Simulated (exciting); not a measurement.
# The Cl K edge of RbCl, electron and core hole interacting

RbCl, cubic, space group Pm3̄m (No. 221), with a = 3.740 Å. The absorbing Cl atom has eight Rb at 3.24 Å and six Cl at 3.74 Å as nearest neighbours. The all-electron program exciting solved the Bethe–Salpeter equation for the Cl K edge on LDA bands, with 25 empty bands on 4 × 4 × 4 k-points and a Lorentzian half width of 0.45 eV. The curves differ in how much of the interaction between the excited electron and the core hole they keep.

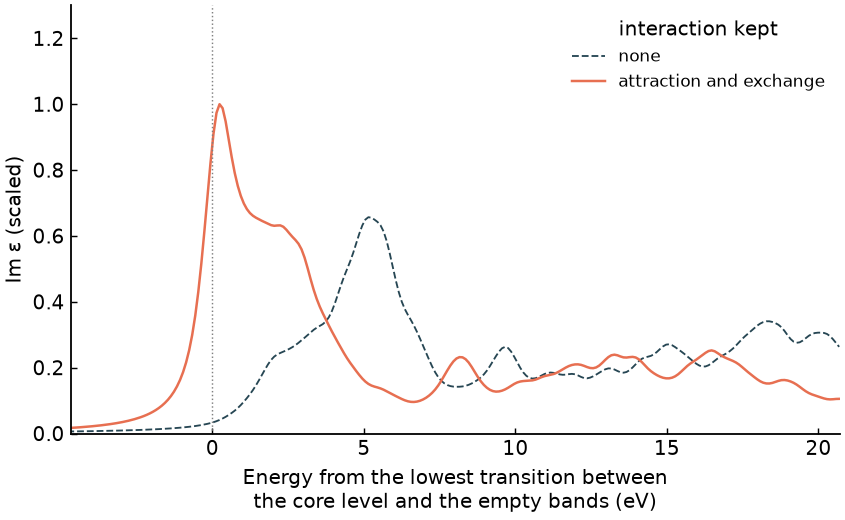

In the range drawn the curve without any interaction is highest at 5.2 eV, the one with the full interaction at 0.3 eV. Of the absorption drawn, the part below 3 eV rises from 10 to 45 %: the attraction between the electron and the hole moves weight down. The first bright line lies 0.2 eV below the plot's zero, too little on such a mesh to tell whether the core hole binds the electron. On 64 k-points such energies aren't converged. Small wiggles at higher energy come partly from the coarse mesh. This is not the usual form of RbCl, which has the space group Fm3̄m.

Unless a measurement is named, the values are calculated.

Wall times in the study that this comes from, which may hold more runs than are used here (exciting, LDA, LAPW, RbCl, 2 atoms, k-mesh 4×4×4), on shared hosts:

| run | empty bands | hardware | runs | wall time |
| --- | --- | --- | --- | --- |
| SCF | – | 2 MPI ranks of Arm Neoverse V2 | 2 | 10 to 12 s each |
| core-level BSE | 25 | 2 MPI ranks of Arm Neoverse V2 | 1 | 14 min |
| independent-particle core spectrum, from stored matrix elements | 25 | 2 threads of Arm Neoverse V2 | 1 | 1.5 s |

Each time is that of one step. Some steps read the files of earlier runs, which need not all be listed here.
